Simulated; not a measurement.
# HfO2: the cost of one run

Computed with an electronic-structure code (DFT r2SCAN, scalar-relativistic, plane waves, PAW, unless a step's input says otherwise).

2 further runs of the same task are left out: 2 set aside as unsound or not needed.

**1. Starting point**

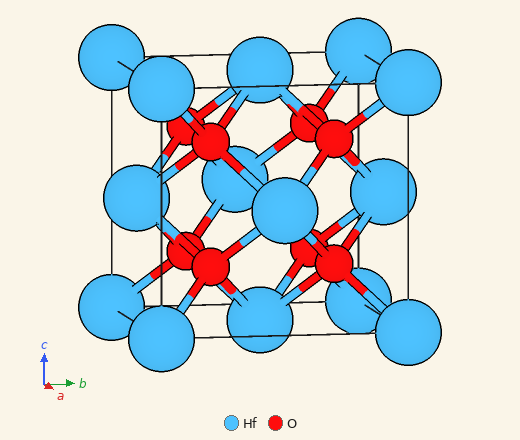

Start, viewed slightly off an axis; hafnium blue, oxygen red. Atoms on the faces are drawn again on the opposite ones. The cell drawn here is the conventional one.

Structure file:

```
CELL_PARAMETERS angstrom
0.00000 2.52916 2.52916
2.52916 0.00000 2.52916
2.52916 2.52916 0.00000
ATOMIC_POSITIONS crystal
Hf 0.00000 0.00000 0.00000
O 0.25000 0.25000 0.25000
O 0.75000 0.75000 0.75000
```

It is the result of an earlier relaxation at this level (volume 10.79 Å³/atom; gap on the mesh: 4.30 eV).

**2. Zero of the scan**

Contents of input.yaml:

```yaml
crystal:
  lattice:
    - [0.0, 2.5291609861, 2.5291609861]
    - [2.5291609861, 0.0, 2.5291609861]
    - [2.5291609861, 2.5291609861, 0.0]
  atoms:
    - { symbol: Hf, position: [0.0, 0.0, 0.0] }
    - { symbol: O, position: [0.25, 0.25, 0.25] }
    - { symbol: O, position: [0.75, 0.75, 0.75] }
basis:
  ecutwfc: 500
kpoints:
  mp_grid: { grid: [8, 8, 8] }
hamiltonian:
  xc: r2scan
scf:
  occupations: { method: gaussian, width: 0.05 }
output:
  forces: true
  stress: true
  eigenvalues: true
  write_density: true
  write_potential: true
  elf: true
  volumetric_format: npy
```

Run with:

```
$ dft run input.yaml --threads 1 --pin off --max-ram 2560MiB --backend cpu --events-out ev --progress --plain --runs-dir out
```

**Question.** How long does this run take on 1 thread of Intel Xeon Platinum 8259CL at 2.50GHz (Skylake/Cascade Lake), shared host, and how much memory does it need?

About 6.4 s, with a peak of 0.46 GiB.
